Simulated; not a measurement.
# BaAlGeH: density of states around the gap, and what it means for S

BaAlGeH in the trigonal space group P3m1, with a = 4.329 Å and c = 5.092 Å. Bands from the unnamed code (PBEsol, 18 × 18 × 12 k-points) were interpolated to a fine mesh. Transport follows from them with one relaxation time τ for all states and with bands that stay as they are when carriers are added.

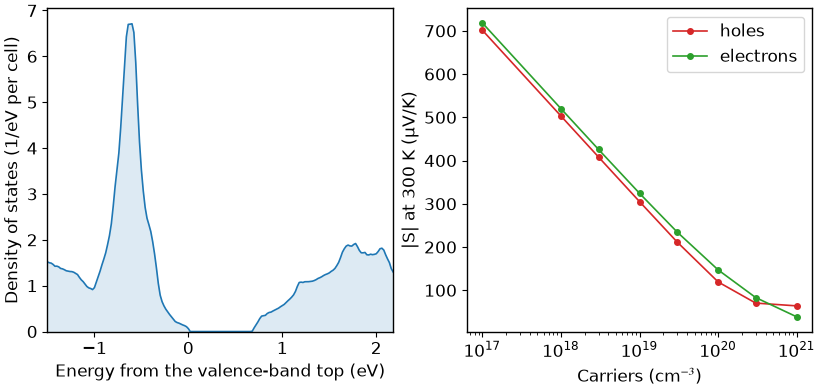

The computed gap is 0.68 eV; gaps from PBEsol are as a rule too small. Within 0.3 eV of the edges of the gap the cell has 0.093 states below and 0.11 above, both spins counted. Where an edge holds more states, the same number of carriers leaves the Fermi level further out of the band, so |S| is larger for electrons: 147 against 119 µV/K for holes at 10²⁰ cm⁻³. The bands have no spin–orbit coupling, which in a crystal with Ge shifts and splits the band edges somewhat.

Wall times in the study that this comes from, which may hold more runs than are used here (unnamed code, PBEsol, BaAlGeH, 4 atoms, cutoff 420 eV), all on 2 threads of AMD EPYC 9R45 (Zen 5), shared host:

| run | k-mesh | dense mesh | runs | wall time |
| --- | --- | --- | --- | --- |
| SCF | 6×6×4 | – | 1 | 1.5 s |
| cell relaxation | 9×9×6 | – | 2 | 9.6 to 12 s each |
| SCF, dense-mesh levels and bands, from a saved state | 9×9×6 | 18×18×12 | 1 | 11 s |
| SCF and states at listed k-points, from a saved state | 9×9×6 | – | 3 | 2.3 to 7.4 s each |
